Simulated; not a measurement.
# AlNi3: parallel and opposed starts

A self-consistent run ends on one state, which hangs on the start. Several orders of AlNi3 are therefore started and their energies compared.

Calculated with an electronic-structure code; PBEsol; plane-wave spin-polarised DFT, collinear, default PAW files, self-consistent single point.

## Step 1: The starting structure

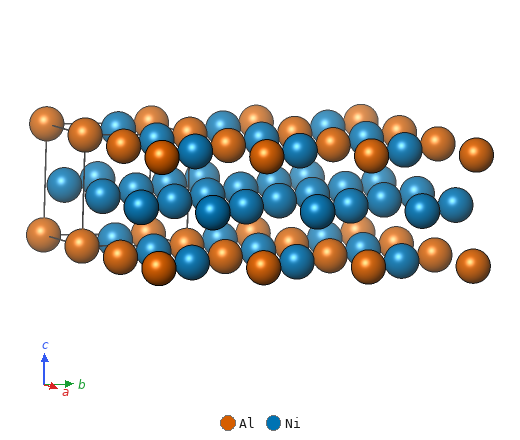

The cell as given, slightly off an axis (aluminium orange, nickel blue). 3×3×1 cells are drawn. Some periodic images of atoms are drawn too.

## Step 2: Start 1: ferro +++

The density is converged from the given moments; the state reached depends on that start.

All moments start parallel, the simplest order.

Input file input.yaml:

```yaml
crystal:
  lattice:
    - [3.5230547267, 0.0, 0.0]
    - [0.0, 3.5230547267, 0.0]
    - [0.0, 0.0, 3.5230547267]
  atoms:
    - { symbol: Al, position: [0.0, 0.0, 0.0] }
    - { symbol: Ni, position: [0.0, 0.5, 0.5], spin: 1.0 }
    - { symbol: Ni, position: [0.5, 0.0, 0.5], spin: 1.0 }
    - { symbol: Ni, position: [0.5, 0.5, 0.0], spin: 1.0 }
magnetization:
  spin_polarized: true
kpoints:
  mp_grid: { grid: [10, 10, 10] }
hamiltonian:
  xc: pbesol
scf:
  occupations: { method: fermi_dirac, width: 0.1 }
  lower_state_search: "off"
checkpoint:
  write: ground.run
  compress: false
  write_wavefunctions: false
  write_every: 100000
```

Started as:

```sh
> dft run input.yaml --threads 2 --pin off --max-ram 5120MiB --backend cpu --events-out ev --progress --plain --runs-dir out
```

Numbers of over 12 decimals in the logs are rounded to 6 here.

What it wrote:

```text
Engine: dft, aarch64-unknown-linux-gnu
Pseudopotentials: kind: paw
Pseudopotential: Al, paw, valence charge 3, recommended cutoff 420 eV (normal), Al.paw
Pseudopotential: Ni, paw, valence charge 18, recommended cutoff 420 eV (normal), Ni.paw
Functional definition: PBEsol
  exchange = pbesol_x
  correlation = pbesol_c
Crystal: 4 atoms, lattice volume = 43.728 Å³
Basis set: ecut = 420 eV, 847 PW (Γ)
Bands: 36, of which v1, the nominal top of the filled ones, is band 29 counted from 1 (28 counted from 0)
Symmetry: 48 space group operations
Space group: Pm-3m (ITA 221), of the structure as read, at distance tolerance 3.5e-5 Å
Magnetic group: BNS 221.92 (UNI 1594), of the structure as read, at distance tolerance 3.5e-5 Å
k-points: 56 of 1000
Non-local potential: Al, projectors of the file, l = 0: 2, l = 1: 2, l = 2: 1
Non-local potential: Ni, projectors of the file, l = 0: 3, l = 1: 2, l = 2: 3, l = 3: 1
PAW form: soft (Blöchl's): semilocal exchange-correlation on the pseudo side does not see the compensation charge
PAW frozen core: Al, regenerated for the run's functional, and the local potential with it (the file was generated under x = pbe(κ = 0.804, μ = 0.219515), c = pbe(β = 0.066725))
PAW frozen core: Ni, regenerated for the run's functional, and the local potential with it (the file was generated under x = pbe(κ = 0.804, μ = 0.219515), c = pbe(β = 0.066725))
PAW one-centre angular grid: Al, 110 points (default); XC on 64 Gauss nodes
PAW one-centre angular grid: Ni, 590 points (default); XC on 64 Gauss nodes
Initial density: superposition of atomic densities (chi_scale 0.1, normalization cell)
Starting moments: Σ|m| = 3 μB on 3 of 4 sites
Initial wavefunctions: pseudopotential atomic-orbital guess
Functional: x = pbesol(κ = 0.804, μ = 0.123457), c = pbesol(β = 0.046)
iter 1 solved again at ethr=1.84e-3 eV; its pass at ethr=3.10e-3 eV (dr2=1.05e0 eV) is discarded
SCF iter   1: F=—  HF=-17941.307585 eV  |F-HF|=—  |Δ(HF+E_count)|=         —  Δρ=8.42e-2 (↑5.00e-2 ↓8.42e-2)  dr2=1.04e0  dr2_m=1.69e0  M=1.017 μB ∫|m|=1.281 μB  β_m=0.30  ethr=1.84e-3  ⟨swp⟩=1.5  Hψ=18910  notcnv=0
preconditioner: auto → Kerker (q_TF=auto, 2.852 Å⁻¹)  [metal: Δε(μ)=0.024 eV  Ē_g=8.674 eV  σ=0.100 eV  W_gap=0.06  n_scr=18 (ndim 8)  ℏωp=32.3 eV  f_vac=0.000  D(μ)=3.01/eV (n_scr^D=26)]
spin=Collinear: Kerker preconditioning applied to the charge; magnetization (m = ρ↑ − ρ↓) channel mixes plain (no charge-response kernel on spin).
SCF iter   2: F=—  HF=-17941.354135 eV  |F-HF|=—  |Δ(HF+E_count)|=   4.65e-2  Δρ=5.53e-2 (↑4.50e-2 ↓5.53e-2)  dr2=4.75e-1  dr2_m=9.38e-1  M=0.966 μB ∫|m|=1.225 μB  β_m=0.30  ethr=1.83e-3  ⟨swp⟩=2.0  Hψ=4761  notcnv=0
SCF iter   3: F=—  HF=-17941.302267 eV  |F-HF|=—  |Δ(HF+E_count)|=   5.19e-2  Δρ=4.22e-2 (↑3.39e-2 ↓4.22e-2)  dr2=2.32e-1  dr2_m=5.58e-1  M=0.902 μB ∫|m|=1.152 μB  β_m=0.30  ethr=8.33e-4  ⟨swp⟩=2.0  Hψ=5076  notcnv=0  defer=70
SCF iter   4: F=—  HF=-17941.219519 eV  |F-HF|=—  |Δ(HF+E_count)|=   8.27e-2  Δρ=3.41e-2 (↑3.41e-2 ↓2.19e-2)  dr2=3.88e-2  dr2_m=3.03e-1  M=0.883 μB ∫|m|=1.124 μB  β_m=0.30  ethr=4.08e-4  ⟨swp⟩=2.5  Hψ=6856  notcnv=0  defer=91
SCF iter   5: F=—  HF=-17941.264809 eV  |F-HF|=—  |Δ(HF+E_count)|=   4.53e-2  Δρ=2.34e-2 (↑2.34e-2 ↓2.07e-2)  dr2=3.42e-3  dr2_m=1.94e-1  M=0.831 μB ∫|m|=1.065 μB  β_m=0.30  ethr=6.81e-5  ⟨swp⟩=2.0  Hψ=6988  notcnv=0  defer=130
SCF iter   6: F=—  HF=-17941.279353 eV  |F-HF|=—  |Δ(HF+E_count)|=   1.45e-2  Δρ=1.90e-2 (↑1.90e-2 ↓1.60e-2)  dr2=4.15e-3  dr2_m=1.23e-1  M=0.793 μB ∫|m|=1.019 μB  β_m=0.30  ethr=6.00e-6  ⟨swp⟩=2.0  Hψ=6077  notcnv=0  defer=130
SCF iter   7: F=—  HF=-17941.285703 eV  |F-HF|=—  |Δ(HF+E_count)|=   6.35e-3  Δρ=1.48e-2 (↑1.44e-2 ↓1.48e-2)  dr2=9.70e-5  dr2_m=8.49e-2  M=0.751 μB ∫|m|=0.969 μB  β_m=0.30  ethr=6.00e-6  ⟨swp⟩=1.5  Hψ=4368  notcnv=0  defer=130
SCF iter   8: F=—  HF=-17941.291377 eV  |F-HF|=—  |Δ(HF+E_count)|=   5.67e-3  Δρ=1.32e-2 (↑1.13e-2 ↓1.32e-2)  dr2=9.93e-4  dr2_m=5.99e-2  M=0.715 μB ∫|m|=0.924 μB  β_m=0.30  ethr=1.70e-7  ⟨swp⟩=2.1  Hψ=7226  notcnv=0  defer=130
SCF iter   9: F=—  HF=-17941.295068 eV  |F-HF|=—  |Δ(HF+E_count)|=   3.69e-3  Δρ=1.11e-2 (↑9.51e-3 ↓1.11e-2)  dr2=7.18e-4  dr2_m=4.25e-2  M=0.685 μB ∫|m|=0.885 μB  β_m=0.30  ethr=1.70e-7  ⟨swp⟩=2.1  Hψ=6429  notcnv=0  defer=130
[...]
spin-set hold released at iteration 9 (site moments contracting): the magnetisation degrees of freedom join the quasi-Newton model from the next iteration; the mixer history was flushed
[...]
SCF iter  13: F=—  HF=-17941.306926 eV  |F-HF|=—  |Δ(HF+E_count)|=   7.37e-4  Δρ=1.99e-3 (↑1.99e-3 ↓9.23e-4)  dr2=3.65e-4  dr2_m=8.24e-4  M=0.395 μB ∫|m|=0.498 μB  β_m=0.74  ethr=1.70e-7  ⟨swp⟩=2.0  Hψ=6356  notcnv=0  defer=133
SCF iter  14: F=—  HF=-17941.307889 eV  |F-HF|=—  |Δ(HF+E_count)|=   9.63e-4  Δρ=9.80e-4 (↑5.88e-4 ↓9.80e-4)  dr2=4.24e-5  dr2_m=2.44e-4  M=0.282 μB ∫|m|=0.350 μB  β_m=0.95  ethr=1.70e-7  ⟨swp⟩=2.3  Hψ=7284  notcnv=0  defer=133
SCF iter  15: F=—  HF=-17941.308211 eV  |F-HF|=—  |Δ(HF+E_count)|=   3.21e-4  Δρ=7.75e-4 (↑2.32e-4 ↓7.75e-4)  dr2=8.94e-5  dr2_m=9.57e-5  M=0.209 μB ∫|m|=0.257 μB  β_m=0.97  ethr=7.43e-8  ⟨swp⟩=2.1  Hψ=7264  notcnv=0  defer=132
SCF iter  16: F=—  HF=-17941.308388 eV  |F-HF|=—  |Δ(HF+E_count)|=   1.77e-4  Δρ=3.38e-4 (↑3.38e-4 ↓1.70e-4)  dr2=9.26e-6  dr2_m=2.54e-5  M=0.124 μB ∫|m|=0.152 μB  β_m=0.99  ethr=7.43e-8  ⟨swp⟩=2.2  Hψ=7293  notcnv=0  defer=132
SCF iter  17: F=—  HF=-17941.308426 eV  |F-HF|=—  |Δ(HF+E_count)|=   3.84e-5  Δρ=2.13e-4 (↑2.13e-4 ↓1.53e-4)  dr2=1.54e-6  dr2_m=1.34e-5  M=0.094 μB ∫|m|=0.115 μB  β_m=0.99  ethr=1.62e-8  ⟨swp⟩=2.0  Hψ=6993  notcnv=0  defer=131
SCF iter  18: F=—  HF=-17941.308468 eV  |F-HF|=—  |Δ(HF+E_count)|=   4.20e-5  Δρ=6.78e-5 (↑6.78e-5 ↓5.44e-5)  dr2=1.18e-7  dr2_m=1.49e-6  M=0.033 μB ∫|m|=0.040 μB  β_m=1.00  ethr=2.70e-9  ⟨swp⟩=3.0  Hψ=8992  notcnv=0  defer=131
SCF iter  19: F=—  HF=-17941.308473 eV  |F-HF|=—  |Δ(HF+E_count)|=   5.32e-6  Δρ=1.98e-5 (↑1.98e-5 ↓1.22e-5)  dr2=2.68e-8  dr2_m=1.01e-7  M=0.009 μB ∫|m|=0.011 μB  β_m=1.00  ethr=1.75e-10  ⟨swp⟩=4.0  Hψ=13815  notcnv=0
iter 20 did not close the SCF: its close was put off for a magnetic moment that had not settled (scf_convergence_deferred on its scf_iter line)
SCF iter  20: F=-17941.308474 eV  HF=-17941.308474 eV  |F-HF|=1.03e-9  |Δ(HF+E_count)|=   4.04e-7  Δρ=1.85e-6 (↑1.85e-6 ↓4.27e-7)  dr2=1.26e-9  dr2_m=3.98e-10  M=0.001 μB ∫|m|=0.001 μB  β_m=1.00  ethr=4.70e-11  ⟨swp⟩=3.9  Hψ=11894  notcnv=0
SCF iter  21: F=-17941.308474 eV  HF=-17941.308474 eV  |F-HF|=2.91e-11  |Δ(HF+E_count)|=   1.05e-9  Δρ=4.11e-7 (↑2.17e-7 ↓4.11e-7)  dr2=4.16e-11  dr2_m=3.45e-11  M=-0.000 μB ∫|m|=0.000 μB  ethr=2.21e-12  ⟨swp⟩=1.6  Hψ=12529  notcnv=0
WARN: the starting moments were not kept: the SCF closed with an absolute magnetisation of 1.6e-4 μB, where they sum to 3 μB in size (3 sites). That is at most 0.1 of that sum. Measured as dr2_m measures the in/out step, that magnetisation stands 2.3e-8 eV from none, at or under the dr2_threshold of 1.0e-7 eV: it is no larger than a step whose dr2_m would equal this threshold. The system may hold no moment; this SCF  [...]
SCF 1 converged in 21 iterations: F = -17941.308474 eV  dr2 = 4.16e-11
  greatest PAW one-centre occupation: 1.001 electrons in one spin orbital (limit 2), on the Ni atom at site 3 (counted from 0), in its partial waves of l = 1
SCF converged after 21 iterations
Magnetization: -0.0001 μB (28.4999 up, 28.5001 down)
Absolute magnetization: 0.0002 μB (∫|ρ↑−ρ↓|, with the PAW one-centre terms)
Spin contamination: 0.0000 ħ² per cell (⟨S²⟩ above its minimum at these occupations)
Per-site moments (μB) at R_I (Å): [(2.7439552868703464e-6, 1.027610), (-5.037500368545507e-5, 1.027610), (-5.037500368601558e-5, 1.027610), (-5.03750036851544e-5, 1.027610)]
Free energy (F): -17941.308474 eV
Harris-Foulkes:  -17941.308474 eV  (|F-HF|=2.91e-11)
Internal energy: -17941.167703 eV  (E = F + TS)
E sigma→0 (E₀):  -17941.238088 eV
Entropy (-TS):   -0.140771 eV (-35.193 meV/atom)
Fermi energy:    16.299440 eV
--- Per-component energies (eV) ---
  E_band       = -905.243789
  E_kinetic    = 879.999814
  E_local      = -11865.684561  (includes V_loc(G=0)·N_el)
  E_nonlocal   = 1919.771810
  E_hartree    = 5049.603937
  E_xc         = -296.229639
  E_vxc        = -361.584311  (∫ρ·V_xc dr)
  E_paw        = -5241.062150  (= ΣΔE_a)
  E_vpaw       = -1576.956723  (= ΣTr[D̂ρ^β])
  E_aug_tail   = 0.001623  (compensation charges beyond the density's cutoff)
  E_ewald      = -8388.179542
  E_core_change = 0.611006  (= ΣΔE_core)
  E_smearing   = -0.140771  (= −TS)
  E_closure    = -0.000000  (closes the sum)
  Σ components = -17941.308474   (vs F -17941.308474, Δ=0.00e0)
```

The job ended after 7.4 s (2 threads of Arm Neoverse V2, shared host; peak memory 0.38 GiB).

Site moment by atom:

```tsv
atom	site moment (μB)
Al1	0.0000
Ni2	-0.0001
Ni3	-0.0001
Ni4	-0.0001
```

The run ends non-magnetic by the rule used here (no moment over 0.15 μB; the largest is 0.000).

## Step 3: Run 2 (antiferro q=(0,0,1/2) +−+−+−)

Wavevectors q are in fractions of the reciprocal vectors of the first cell as typed.

Opposed moments come next; the k mesh has the same density, so that energies compare.

The cell is doubled to 8 atoms to hold this order.

input.yaml, the sections that differ from step 2:

```yaml
crystal:
  lattice:
    - [3.5230547267, 0.0, 0.0]
    - [0.0, 3.5230547267, 0.0]
    - [0.0, 0.0, 7.0461094534]
  atoms:
    - { symbol: Al, position: [0.0, 0.0, 0.0] }
    - { symbol: Al, position: [0.0, 0.0, 0.5] }
    - { symbol: Ni, position: [0.0, 0.5, 0.25], spin: 1.0 }
    - { symbol: Ni, position: [0.0, 0.5, 0.75], spin: -1.0 }
    - { symbol: Ni, position: [0.5, 0.0, 0.25], spin: 1.0 }
    - { symbol: Ni, position: [0.5, 0.0, 0.75], spin: -1.0 }
    - { symbol: Ni, position: [0.5, 0.5, 0.0], spin: 1.0 }
    - { symbol: Ni, position: [0.5, 0.5, 0.5], spin: -1.0 }
kpoints:
  mp_grid: { grid: [10, 10, 5] }
# magnetization, hamiltonian, scf, checkpoint: as in step 2
```

What it wrote:

```text
[...]
Crystal: 8 atoms, lattice volume = 87.456 Å³
Basis set: ecut = 420 eV, 1699 PW (Γ)
Bands: 72, of which v1, the nominal top of the filled ones, is band 57 counted from 1 (56 counted from 0)
Symmetry: 8 space group operations
[...]
k-points: 63 of 500 (time reversal used)
[...]
Starting moments: Σ|m| = 6 μB on 6 of 8 sites
Starting magnetic order: antiferromagnet; a translation exchanges its spin sublattices: spin-degenerate at every k-point
[...]
SCF iter  21: F=-35882.616948 eV  HF=-35882.616948 eV  |F-HF|=6.69e-10  |Δ(HF+E_count)|=  4.44e-10  Δρ=5.49e-7 (↑5.49e-7 ↓5.49e-7)  dr2=6.94e-10  dr2_m=1.90e-11  M=0.000 μB ∫|m|=0.000 μB  ethr=3.82e-12  ⟨swp⟩=2.0  Hψ=10393  notcnv=0
[...]
SCF 1 converged in 21 iterations: F = -35882.616948 eV  dr2 = 6.94e-10
[...]
SCF converged after 21 iterations
Magnetization: 0.0000 μB (57.0000 up, 57.0000 down)
Absolute magnetization: 0.0000 μB (∫|ρ↑−ρ↓|, with the PAW one-centre terms)
[...]
Per-site moments (μB) at R_I (Å): [(2.660956276322974e-8, 1.027610), (-2.6609562763229715e-8, 1.027610), (6.218687387930589e-7, 1.027610), (-6.218687387930591e-7, 1.027610), (6.218687387930587e-7, 1.027610), (-6.218687387930582e-7, 1.027610), (-8.847417339526058e-7, 1.027610), (8.847417339526058e-7, 1.027610)]
Free energy (F): -35882.616948 eV
[...]
Internal energy: -35882.335405 eV  (E = F + TS)
E sigma→0 (E₀):  -35882.476177 eV
Entropy (-TS):   -0.281542 eV (-35.193 meV/atom)
Fermi energy:    16.299436 eV
[...]
```

Elapsed: 31 s, on 2 threads; peak memory 0.65 GiB.

The site moment vanishes on all atoms.

The run ends non-magnetic by the rule used here (no moment over 0.15 μB; the largest is 0.000).

## Step 4: Outcome

| Quantity | Value |
| --- | --- |
| lowest state found | non-magnetic |
| starts that kept a moment | 0 of 2 |

In words: None of the 2 starts keeps a moment, so these runs find no magnetism at this level; orders in larger cells may still exist. The runs' energies spread over under 0.001 meV an atom.

To bear in mind: Only free energies at a smearing of 0.1 eV are compared; with states at the Fermi level the differences shift at zero width. Only 1 distinct collinear end states were compared; further patterns, canted and longer-period orders are not in the ranking. The cell is a computed entry of a database, at its computed volume; whether it is the phase that this substance takes at low temperature was not checked, so the results belong to this structure alone. The program's own search for lower states was off in the run that this rests on.

[Logs and program files are shortened in this print: banners, set-up blocks, solver, clock and traceback lines can be left out without a mark of their own.]

[Logs are printed without paths, hosts, clocks, repeated set-up lines and the standing remarks that a program may print on its own settings, such as how far it seeks lower states.]

[Hosts, paths, dates, database ids (printed as entryN), source tags and the programs' standing remarks are cut or masked in the printed files.]

[Where a cell is said to come from a database of computed structures, the database is the Materials Project.]
